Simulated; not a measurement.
## Run report: CH₅SSi (charge +1), single-point calculation

- system: CH₅SSi, charge +1
- method: RKS PBE0-D4/def2-TZVPP

The geometry comes from this level: PBE0-D4/def2-TZVP.

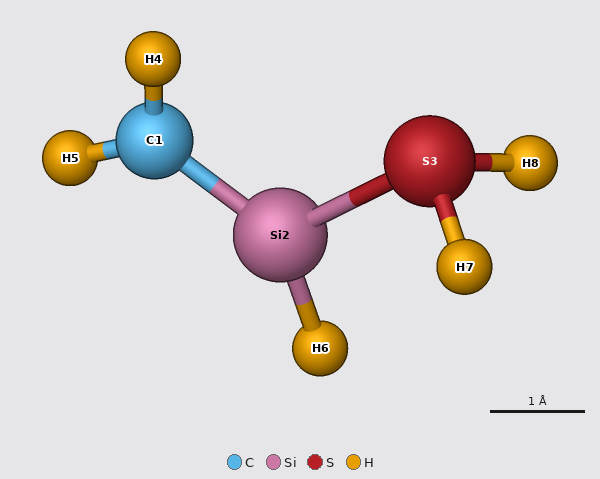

*The input geometry (ball-and-stick view, seen at a tilt; atoms are numbered from 1 in the order of the input).*

Bond lengths as drawn: C–H 1.08 to 1.09 Å, C–Si 1.69 Å, H–S 1.35 Å, H–Si 1.47 Å and S–Si 2.24 Å.

The input:
```yaml
crystal:
  periodic: [false, false, false]
  atoms:
    - {symbol: C, position_ang: [-0.816367, 1.057928, -1.027797]}
    - {symbol: Si, position_ang: [-0.017476, 0.567356, 0.375837]}
    - {symbol: S, position_ang: [0.585342, -1.573277, 0.136723]}
    - {symbol: H, position_ang: [-0.973218, 0.389596, -1.867145]}
    - {symbol: H, position_ang: [-1.201777, 2.066843, -1.137355]}
    - {symbol: H, position_ang: [0.389027, 1.112521, 1.677127]}
    - {symbol: H, position_ang: [1.878755, -1.524565, 0.533489]}
    - {symbol: H, position_ang: [0.155714, -2.096403, 1.309120]}
basis:
  gaussian: {orbitals: def2-TZVPP}
total_charge: 1
hamiltonian: {xc: pbe0, dispersion: d4}
output: {orbitals: {seedname: orbitals}}
```

Launched with:
```bash
dft run in.yaml --threads 2 --pin off --events-out ev --progress --plain --max-ram 4352MiB
```

What the program printed:
```
Functional definition: PBE0
  name "PBE0"
  cite "Adamo & Barone, J. Chem. Phys. 110, 6158 (1999) doi:10.1063/1.478522"
  cite "Perdew, Burke & Ernzerhof, Phys. Rev. Lett. 77, 3865 (1996) doi:10.1103/PhysRevLett.77.3865"
  parent pbe
  parameter a = 0.25
  parameter kappa = 0.804
  parameter beta = 0.06672455060314922
  exchange = (1 - a)*pbe_x(kappa = kappa, mu = beta*pi^2/3) + a*exact_x
  correlation = pbe_c(beta = beta)
1081 factors; their error is unknown
mean field evaluation 1: about -19800.3373 eV, gradient 7.6e1 eV
mean field evaluation 2: about -19769.0194 eV, gradient 1.1e2 eV
mean field evaluation 4: about -19814.7189 eV, gradient 8.6e0 eV
mean field evaluation 8: about -19814.9015 eV, gradient 4.7e-2 eV
mean field evaluation 16: about -19814.9233 eV, gradient 2.4e-5 eV
mean field -19814.92333872 eV, -728.1850016605 hartree, gradient 2.4e-5 eV, S^2 0.000000; 0 other end points of the search recorded, 0 dependent functions left out
reference -19814.92336881 eV, -728.1850027665 hartree; 20, 20 occupied and 165, 165 virtual orbitals, 1081 factors
Total energy: -19815.04494448 eV, -728.1894705896 hartree
```

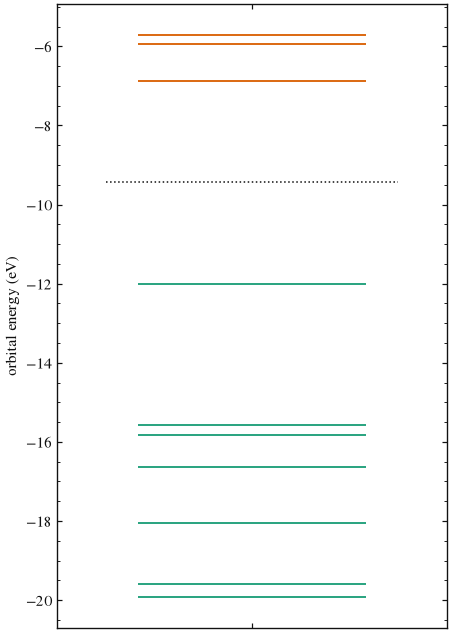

*Orbital energies near the frontier; the dotted line parts filled from empty levels, and levels within 0.02 eV of each other stand side by side.*

Highest filled −12.01 eV, lowest empty −6.87 eV, 5.14 eV apart.

Key numbers:

| quantity | value |
| --- | --- |
| outcome | converged |
| total energy | −19815.0449 eV |
| mean-field energy | −19814.9234 eV |
| dispersion energy | −0.1216 eV |
| SCF solution under orbital rotations | stable |
| HOMO | −12.01 eV |
| LUMO | −6.87 eV |
| hardware | 2 threads of Arm Neoverse V1, 23 GiB of memory available, shared host |
| wall time | 2.5 s (CPU time 4.8 s) |
| peak memory | 0.33 GiB |
